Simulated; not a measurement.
**Single-point calculation, with input and output: CrClO**

The run: single-point calculation of CrClO (6 atoms in the cell). Method and program: DFT PBE+U+D3(BJ), scalar-relativistic, plane waves, PAW, Ueff = 3.7 eV on Cr d, spin-polarised.

The structure derives from a Materials Project entry. Figures and captions count atoms from 1; the log counts them from 0 in places.

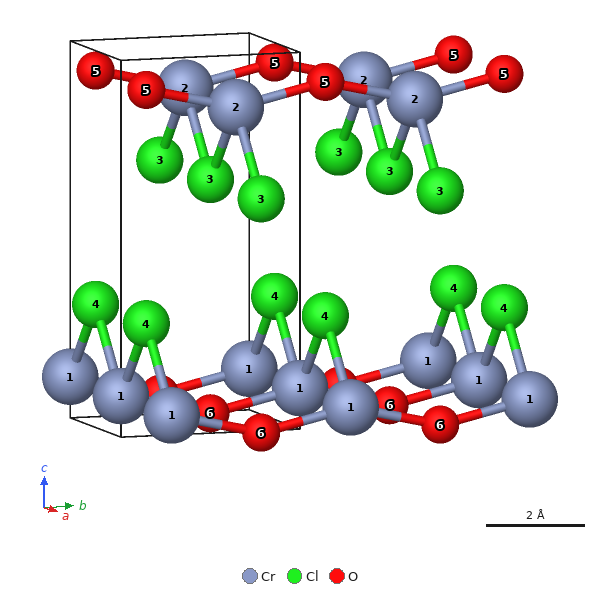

**Figure 1.** The structure as given in the input (ball-and-stick view of the cell of the calculation, repeated 2 × 2 × 1, seen slightly off an axis; atoms are numbered from 1 in the order of the input).

**Results in brief**

- outcome: converged
- space group (tolerance 0.01 Å): Pmmn (59)
- electrons treated: 54
- free energy: −10050.8739 eV
- Fermi energy: 6.770 eV
- gap on the k-point mesh: 2.30 eV
- net moment of the cell: 0.00 μB
- integrated absolute moment: 6.50 μB
- pressure: −0.06 GPa
- largest force (length of the vector): 0.094 eV/Å
- hardware: 8 threads of Intel Xeon @ 2.50GHz (Skylake/Cascade Lake), 32 GiB of memory available, shared host
- wall time: 8.4 s (CPU time 31 s)
- peak memory: 0.62 GiB

**Remarks**

The electronic state found may not be the lowest one. The program warns: another magnetic order may lie lower.

**Input file**
```yaml
crystal:
  lattice:
    - [3.2206581847, 0.0, 0.0]
    - [0.0, 3.8942052543, 0.0]
    - [0.0, 0.0, 7.8210279292]
  atoms:
    - { symbol: Cr, position: [0.0, 0.0, 0.1091146732], spin: 3.0 }
    - { symbol: Cr, position: [0.5, 0.5, 0.8908853268], spin: -3.0 }
    - { symbol: Cl, position: [0.0, 0.5, 0.6732143417] }
    - { symbol: Cl, position: [0.5, 0.0, 0.3267856583] }
    - { symbol: O, position: [0.5, 0.0, 0.9472151001] }
    - { symbol: O, position: [0.0, 0.5, 0.0527848999] }
basis:
  ecutwfc: 420
  ecutrho_ratio: 4
kpoints:
  mp_grid: { grid: [4, 4, 2] }
hamiltonian:
  xc: pbe
  hubbard: { sites: [{ species: Cr, l: d, u_eff: 3.7 }] }
  dispersion: d3bj
scf:
  occupations: { method: gaussian, width: 0.05 }
output:
  forces: true
  stress: true
  eigenvalues: true
  populations: true
  hubbard: { sites: [{ species: Cr, l: d }] }
magnetization:
  spin_polarized: true
```

Command:
```bash
dft run input.yaml --threads 8 --pin off --max-ram 22528MiB --backend cpu --events-out ev --progress --plain --runs-dir out
```

**What the program printed**
```
Cr: projections on atomic orbitals take those of the free atom [Ne] 3s2 3p6 3d5 4s1, of charge +0.00 (hamiltonian.pseudopotentials.projection_atoms); the dataset's partial waves leave at most 7.0e-7 of an orbital's norm unspanned inside its sphere
Cl: projections on atomic orbitals take those of the free atom [Ne] 3s2 3p5, of charge +0.00 (hamiltonian.pseudopotentials.projection_atoms); the dataset's partial waves leave at most 2.1e-7 of an orbital's norm unspanned inside its sphere
O: projections on atomic orbitals take those of the free atom [He] 2s2 2p4, of charge +0.00 (hamiltonian.pseudopotentials.projection_atoms); the dataset's partial waves leave at most 1.9e-8 of an orbital's norm unspanned inside its sphere
Engine: dft, x86_64-unknown-linux-gnu
Pseudopotentials: kind: paw
Pseudopotential: Cr, paw, valence charge 14, recommended cutoff 420 eV (normal), Cr.paw
Pseudopotential: Cl, paw, valence charge 7, recommended cutoff 420 eV (normal), Cl.paw
Pseudopotential: O, paw, valence charge 6, recommended cutoff 420 eV (normal), O.paw
Functional definition: PBE
  parameter kappa = 0.804
  parameter beta = 0.06672455060314922
  exchange = pbe_x(kappa = kappa, mu = beta*pi^2/3)
  correlation = pbe_c(beta = beta)
Crystal: 6 atoms, lattice volume = 98.091 Å³
Basis set: ecut = 420 eV, 1957 PW (Γ), exchange–correlation on 48×54×108 points (8 copies of the dense FFT grid, shifted against one another)
Bands: 36, of which v1, the nominal top of the filled ones, is band 27 counted from 1 (26 counted from 0)
Symmetry: 4 space group operations
Space group: Pmm2 (ITA 25), of the structure as read, at distance tolerance 4.6e-5 Å
Magnetic group: BNS 59.408 (UNI 506), of the structure as read, at distance tolerance 4.6e-5 Å
k-points: 18 of 32
Non-local potential: Cr, projectors of the file, l = 0: 3, l = 1: 2, l = 2: 3, l = 3: 1
Non-local potential: Cl, projectors of the file, l = 0: 2, l = 1: 2, l = 2: 2
Non-local potential: O, projectors of the file, l = 0: 2, l = 1: 2, l = 2: 1
PAW form: soft (Blöchl's): semilocal exchange-correlation on the pseudo side does not see the compensation charge
PAW one-centre angular grid: Cr, 590 points (default); XC on 64 Gauss nodes
PAW one-centre angular grid: Cl, 110 points (default); XC on 64 Gauss nodes
PAW one-centre angular grid: O, 110 points (default); XC on 64 Gauss nodes
Initial density: superposition of atomic densities (chi_scale 0.1, normalization cell, long waves kept (reshape's long-wave potential 0.68 eV rms))
Starting moments: Σ|m| = 6 μB on 2 of 6 sites
Starting magnetic order: antiferromagnet; an inversion exchanges its spin sublattices: spin-degenerate at every k-point
Initial wavefunctions: pseudopotential atomic-orbital guess
Functional: x = pbe(κ = 0.804, μ = 0.2195149727645171), c = pbe(β = 0.06672455060314922)
SCF iter   1: F=—  HF=-10051.903796 eV  |F-HF|=—  |Δ(HF+E_count)|=         —  Δρ=6.52e-2 (↑6.52e-2 ↓6.52e-2)  dr2=4.27e1  dr2_m=9.19e-1  M=-0.000 μB ∫|m|=8.137 μB  β_m=1.00  ethr=3.10e-3  ⟨swp⟩=6.5  Hψ=5324  notcnv=0
preconditioner: auto → Resta (q_TF=auto, 2.470 Å⁻¹)  ε∞=6.5  [insulator: Δε(μ)=0.189 eV  Ē_g=9.895 eV  σ=0.050 eV  W_gap=0.99  n_scr=22 (ndim 8)  ℏωp=23.1 eV  f_vac=0.091  D(μ)=0.10/eV (n_scr^D=0)  ε∞_Penn≈6.5]
spin=Collinear: Resta preconditioning applied to the charge; magnetization (m = ρ↑ − ρ↓) channel mixes plain (no charge-response kernel on spin).
SCF iter   2: F=—  HF=-10049.310178 eV  |F-HF|=—  |Δ(HF+E_count)|=    2.59e0  Δρ=3.20e-2 (↑3.20e-2 ↓3.19e-2)  dr2=2.67e0  dr2_m=3.97e-1  M=0.000 μB ∫|m|=7.178 μB  β_m=0.30  ethr=3.10e-3  ⟨swp⟩=3.0  Hψ=3040  notcnv=0  defer=68
SCF iter   3: F=—  HF=-10049.903868 eV  |F-HF|=—  |Δ(HF+E_count)|=   5.94e-1  Δρ=2.10e-2 (↑2.10e-2 ↓2.10e-2)  dr2=1.05e0  dr2_m=1.88e-1  M=0.000 μB ∫|m|=7.121 μB  β_m=1.00  ethr=3.10e-3  ⟨swp⟩=2.1  Hψ=1992  notcnv=0  defer=70
SCF iter   4: F=—  HF=-10050.354542 eV  |F-HF|=—  |Δ(HF+E_count)|=   4.51e-1  Δρ=7.21e-3 (↑7.21e-3 ↓7.21e-3)  dr2=1.82e-1  dr2_m=3.28e-3  M=0.000 μB ∫|m|=7.043 μB  β_m=0.30  ethr=1.94e-3  ⟨swp⟩=2.2  Hψ=2030  notcnv=0  defer=70
SCF iter   5: F=—  HF=-10050.543836 eV  |F-HF|=—  |Δ(HF+E_count)|=   1.89e-1  Δρ=4.47e-3 (↑4.46e-3 ↓4.47e-3)  dr2=5.59e-2  dr2_m=6.36e-3  M=0.000 μB ∫|m|=6.913 μB  β_m=0.30  ethr=3.37e-4  ⟨swp⟩=2.2  Hψ=2276  notcnv=0  defer=70
Mixer restart at iter 5: flushing history
spin-set hold released at iteration 5 (site moments contracting): the magnetisation degrees of freedom join the quasi-Newton model from the next iteration; the mixer history was flushed
SCF iter   6: F=—  HF=-10050.679816 eV  |F-HF|=—  |Δ(HF+E_count)|=   1.36e-1  Δρ=3.64e-3 (↑3.64e-3 ↓3.64e-3)  dr2=2.67e-2  dr2_m=6.93e-3  M=0.000 μB ∫|m|=6.845 μB  β_m=0.65  ethr=1.03e-4  ⟨swp⟩=2.6  Hψ=1872  notcnv=0  defer=70
SCF iter   7: F=—  HF=-10050.868137 eV  |F-HF|=—  |Δ(HF+E_count)|=   1.88e-1  Δρ=2.96e-3 (↑2.95e-3 ↓2.96e-3)  dr2=1.18e-2  dr2_m=5.22e-3  M=0.000 μB ∫|m|=6.595 μB  β_m=0.73  ethr=4.95e-5  ⟨swp⟩=2.1  Hψ=2273  notcnv=0  defer=70
SCF iter   8: F=—  HF=-10050.873574 eV  |F-HF|=—  |Δ(HF+E_count)|=   5.44e-3  Δρ=1.74e-3 (↑1.74e-3 ↓1.73e-3)  dr2=7.47e-3  dr2_m=6.46e-4  M=0.000 μB ∫|m|=6.544 μB  β_m=0.74  ethr=2.19e-5  ⟨swp⟩=2.0  Hψ=2480  notcnv=0  defer=70
SCF iter   9: F=—  HF=-10050.873789 eV  |F-HF|=—  |Δ(HF+E_count)|=   2.14e-4  Δρ=8.73e-4 (↑8.73e-4 ↓8.66e-4)  dr2=1.19e-3  dr2_m=3.79e-4  M=0.000 μB ∫|m|=6.518 μB  β_m=0.73  ethr=1.38e-5  ⟨swp⟩=2.1  Hψ=2032  notcnv=0  defer=70
SCF iter  10: F=—  HF=-10050.873895 eV  |F-HF|=—  |Δ(HF+E_count)|=   1.06e-4  Δρ=1.84e-4 (↑1.80e-4 ↓1.84e-4)  dr2=4.01e-5  dr2_m=2.21e-5  M=0.000 μB ∫|m|=6.502 μB  β_m=0.77  ethr=2.21e-6  ⟨swp⟩=2.1  Hψ=1907  notcnv=0  defer=70
SCF iter  11: F=—  HF=-10050.873931 eV  |F-HF|=—  |Δ(HF+E_count)|=   3.56e-5  Δρ=5.69e-5 (↑5.69e-5 ↓5.11e-5)  dr2=4.54e-6  dr2_m=1.66e-6  M=0.000 μB ∫|m|=6.497 μB  β_m=0.88  ethr=7.43e-8  ⟨swp⟩=2.0  Hψ=1834  notcnv=0  defer=70
SCF iter  12: F=—  HF=-10050.873935 eV  |F-HF|=—  |Δ(HF+E_count)|=   4.27e-6  Δρ=1.30e-5 (↑1.21e-5 ↓1.30e-5)  dr2=5.25e-7  dr2_m=5.62e-8  M=0.000 μB ∫|m|=6.495 μB  β_m=0.94  ethr=8.41e-9  ⟨swp⟩=2.0  Hψ=2079  notcnv=0  defer=70
SCF iter  13: F=—  HF=-10050.873935 eV  |F-HF|=—  |Δ(HF+E_count)|=   5.82e-7  Δρ=1.53e-5 (↑1.02e-5 ↓1.53e-5)  dr2=5.78e-7  dr2_m=2.35e-8  M=0.000 μB ∫|m|=6.495 μB  β_m=0.73  ethr=9.72e-10  ⟨swp⟩=2.0  Hψ=2180  notcnv=0  defer=70
SCF iter  14: F=-10050.873935 eV  HF=-10050.873935 eV  |F-HF|=3.11e-9  |Δ(HF+E_count)|=   5.62e-8  Δρ=2.73e-6 (↑2.73e-6 ↓2.48e-6)  dr2=2.45e-8  dr2_m=1.11e-9  M=0.000 μB ∫|m|=6.495 μB  ethr=1.85e-10  ⟨swp⟩=10.8  Hψ=6134  notcnv=0
SCF 1 converged in 14 iterations: F = -10050.873935 eV  dr2 = 2.45e-8
  greatest PAW one-centre occupation: 1.000 electrons in one spin orbital (limit 2), on the Cr atom at site 0 (counted from 0), in its partial waves of l = 0
```

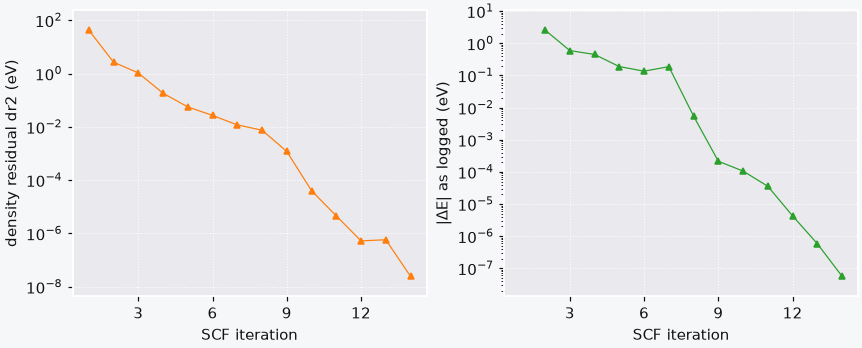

**Figure 2.** Convergence of the self-consistent field: density residual dr2 and size of the energy change against the SCF iteration. The residual falls almost steadily, with no more than small rises.

```
WARN: an SCF from ferromagnetic starting moments (-3.00, -3.00, 0.00, 0.00, 0.00, 0.00 Bohr magnetons, atom by atom) was not made, by what the run has read of turns of its moments that order reads lower: the deck asks for what bars it, or types moments that do (magnetization.spin_polarized, in the input reference, names some of the keys), or the run goes by scf.lower_state_search: light, the default, which as a rule tries one only behind a close that has lost an order of both signs, or on which an open d or half-filled 4f shell of a PAW file has lost a moment that was set nearer to Hund's than to what is left; or, under a Hubbard U, one that names an f shell that the input leaves bare beside given moments, or a larger moment for a shell of low spin that is given one. standard, with a start from the atoms, tries one behind each close (in a relaxation, ahead of its steps or at their end). To set out from that order, type those moments (crystal.atoms[].spin; where shells were raised to Hund's moment, beside crystal.symmetry.detect: false) under scf.lower_state_search: light. The bands of the close that named these starting moments, or of the one ahead of a search that led to it (under cold or Methfessel-Paxton smearing those of the Gaussian ahead of it) read a cost of -42.55 meV for the turn to them, carried on from a small turn (-42.55 by the pairs of d shells alone)
SCF converged after 14 iterations
Magnetization: 0.0000 μB (27.0000 up, 27.0000 down)
Absolute magnetization: 6.5025 μB (∫|ρ↑−ρ↓|, with the PAW one-centre terms)
Spin contamination: 3.0729 ħ² per cell (⟨S²⟩ above its minimum at these occupations)
Per-site moments (μB) at R_I (Å): [(2.493666561195683, 0.8234825507520328), (-2.493664396331864, 0.8234825507520328), (0.03627016507045016, 0.9666383245830967), (-0.03627052080079926, 0.966638324583097), (-0.018987284443770076, 0.8234825507520328), (0.018986896086300407, 0.8234825507520328)]
Free energy (F): -10050.873935 eV
Harris-Foulkes:  -10050.873935 eV  (|F-HF|=3.11e-9)
Internal energy: -10050.873935 eV  (E = F + TS)
E sigma→0 (E₀):  -10050.873935 eV
Fermi energy:    6.769925 eV
--- Per-component energies (eV) ---
  E_band       = -698.433254
  E_kinetic    = 1350.203941
  E_local      = -7890.602377  (includes V_loc(G=0)·N_el)
  E_nonlocal   = 313.577186
  E_hartree    = 3431.192047
  E_xc         = -637.998875
  E_vxc        = -784.268591  (∫ρ·V_xc dr)
  E_hubbard    = 3.924147  (on-site DFT+U / exact-exchange correction)
  E_vhub       = -8.244076  (the Hubbard potential's part of the band-sum identity)
  E_paw        = -4025.215619  (= ΣΔE_a)
  E_vpaw       = -541.478035  (= ΣTr[D̂ρ^β])
  E_aug_tail   = 0.005785  (compensation charges beyond the density's cutoff)
  E_ewald      = -2594.794625
  E_disp       = -1.165546  (pairwise vdW)
  E_smearing   = -0.000000  (= −TS)
  E_closure    = -0.000000  (closes the sum)
  Σ components = -10050.873935   (vs F -10050.873935, Δ=0.00e0)
--- Forces (eV/Å), atoms counted from 1 ---
  atom   1  Cr    -0.00000000     0.00000000    -0.09388069
  atom   2  Cr     0.00000000     0.00000000     0.09389131
  atom   3  Cl     0.00000000    -0.00000000     0.02167958
  atom   4  Cl     0.00000000     0.00000000    -0.02167813
  atom   5  O     -0.00000000    -0.00000000    -0.01731703
  atom   6  O     -0.00000000     0.00000000     0.01731367
  max |Σ_I F_I| component: 8.71e-6 eV/Å
--- Stress (GPa, compression-positive) ---
       -0.024913       0.000000       0.000000
        0.000000       0.332813      -0.000000
        0.000000      -0.000000      -0.476819
  P = ⅓ Tr σ = -0.0563 GPa (-0.563 kbar)
--- Band table (eV; the first three rows and the last of 36) ---
  k-point 0 ↑: bands = ["-66.9793", "-63.8850", "-38.3007", "-38.2974", "-38.2867", "-35.3182", "-35.2496", "-35.2195", "-12.6949", "-11.3625", "-8.6428", "-8.5165", "0.1443", "0.2928", "1.5870", "1.6424", "2.9584", "2.9920", "3.0140", "3.0373", "3.8073", "3.9412", "4.1134", "4.2169", "4.7128", "4.8011", "5.6203", "7.9999", "8.6452", "9.4797", "9.8928", "10.0476", "10.1964", "10.4548", "11.7491", "13.5661"]
  k-point 1 ↑: bands = ["-66.9793", "-63.8850", "-38.3007", "-38.2974", "-38.2867", "-35.3182", "-35.2496", "-35.2194", "-12.6942", "-11.3627", "-8.7328", "-8.4230", "0.1437", "0.1776", "1.5883", "1.8087", "2.9341", "3.0140", "3.0575", "3.2244", "3.6400", "3.8548", "4.2339", "4.2937", "4.4885", "4.6925", "5.6114", "7.9791", "8.6533", "9.5060", "9.8928", "10.0880", "10.2072", "10.4576", "12.7341", "13.0437"]
  k-point 2 ↑: bands = ["-66.9776", "-63.8864", "-38.3023", "-38.3004", "-38.2867", "-35.3181", "-35.2558", "-35.2189", "-12.4288", "-11.4473", "-8.5770", "-8.4921", "-0.1595", "0.5417", "1.4654", "1.5741", "2.2373", "2.5787", "2.8052", "3.4543", "3.5253", "3.7923", "4.0134", "4.1928", "4.7305", "4.8305", "5.0322", "8.5650", "8.6678", "9.3930", "10.0290", "10.2230", "10.2758", "10.8970", "13.0707", "14.4099"]
  k-point 17 ↓: bands = ["-66.9737", "-63.8839", "-38.3502", "-38.3029", "-38.2780", "-35.3792", "-35.2576", "-35.2089", "-11.6637", "-11.5988", "-8.0220", "-8.0046", "-0.7652", "-0.0716", "1.4463", "1.6912", "1.8848", "2.3411", "2.3981", "2.5525", "2.9633", "3.1368", "3.8309", "3.9937", "4.1907", "4.4450", "5.0190", "8.2773", "9.3618", "10.0200", "10.1275", "10.2430", "10.2958", "11.0019", "13.9466", "14.2733"]
Occupation matrices written to [file]
--- Löwdin populations: 6 sites ---
  site symbol       q [e]    m [muB]
     0     Cr     12.7580     2.9922
     1     Cr     12.7580    -2.9922
     2     Cl      7.2995     0.0364
     3     Cl      7.2995    -0.0364
     4      O      6.7956    -0.0249
     5      O      6.7956     0.0249
  spilling = 0.005443 (of n_electrons = 54.000000)
--- Occupation matrices: 2 shells (run DFT+U table (all-electron-ortho-atomic); ε = 3.30e-3) ---
  Cr0 d_3D: site group C2v (mm2)
  Cr0 d_3D up     Tr n = 3.6628  λ = 0.343 0.361 0.983 0.988 0.988  [x2-y2 0.80 A1(1.00) | xz 1.00 B1(1.00) | yz 1.00 B2(1.00) | 2× xy 0.50 A1(0.50)]
  Cr0 d_3D dn     Tr n = 0.6865  λ = 0.073 0.073 0.081 0.217 0.242  [2× xy 0.50 A1(0.50) | yz 1.00 B2(1.00) | x2-y2 0.82 A1(1.00) | xz 1.00 B1(1.00)]
  Cr1 d_3D: site group C2v (mm2)
  Cr1 d_3D up     Tr n = 0.6865  λ = 0.073 0.073 0.081 0.217 0.242  [2× xy 0.50 A1(0.50) | yz 1.00 B2(1.00) | x2-y2 0.82 A1(1.00) | xz 1.00 B1(1.00)]
  Cr1 d_3D dn     Tr n = 3.6628  λ = 0.343 0.361 0.983 0.988 0.988  [x2-y2 0.80 A1(1.00) | xz 1.00 B1(1.00) | yz 1.00 B2(1.00) | 2× xy 0.50 A1(0.50)]
  Tr n, λ and their labels are of the run-group-symmetrised matrices; stabiliser: 8 of 16 elements of G0×{1,Θ} (closed), max defect 2.8e-6 at τ = 7.0e-4
```

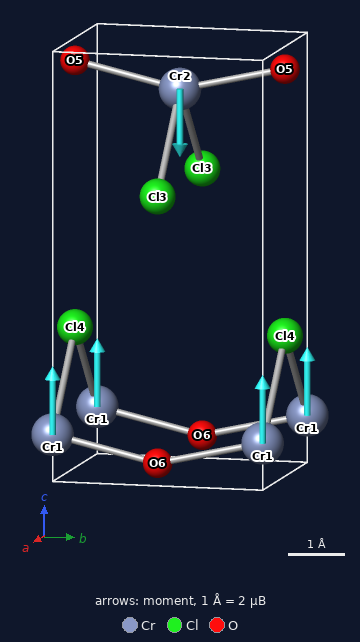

**Figure 3.** Magnetic moments of the sites as teal arrows (ball-and-stick view of the cell of the calculation, seen slightly off an axis; atoms are numbered from 1 in the order of the input); small moments hardly show. The run is collinear, so the axis drawn is arbitrary. Site moments: Cr1 (2.49 μB); Cr2 (−2.49 μB). They are counted near the atoms and needn't add up to the moment of the cell.

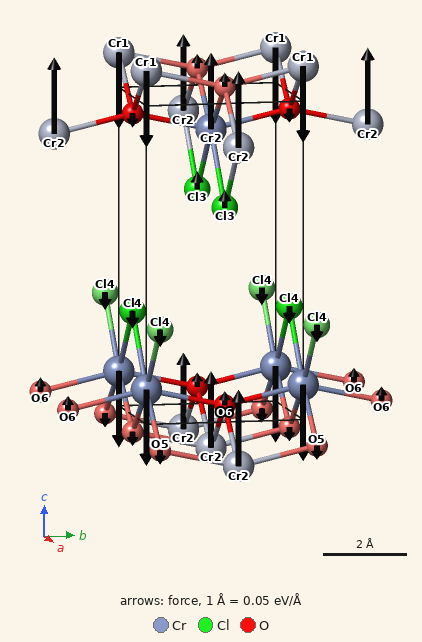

**Figure 4.** Forces on the atoms as black arrows (ball-and-stick view of the cell of the calculation, seen slightly off an axis; neighbours outside the cell are drawn fainter; atoms are numbered from 1 in the order of the input). The largest act on Cr1, Cr2 (0.09 eV/Å). The geometry is not a stationary point of this energy.
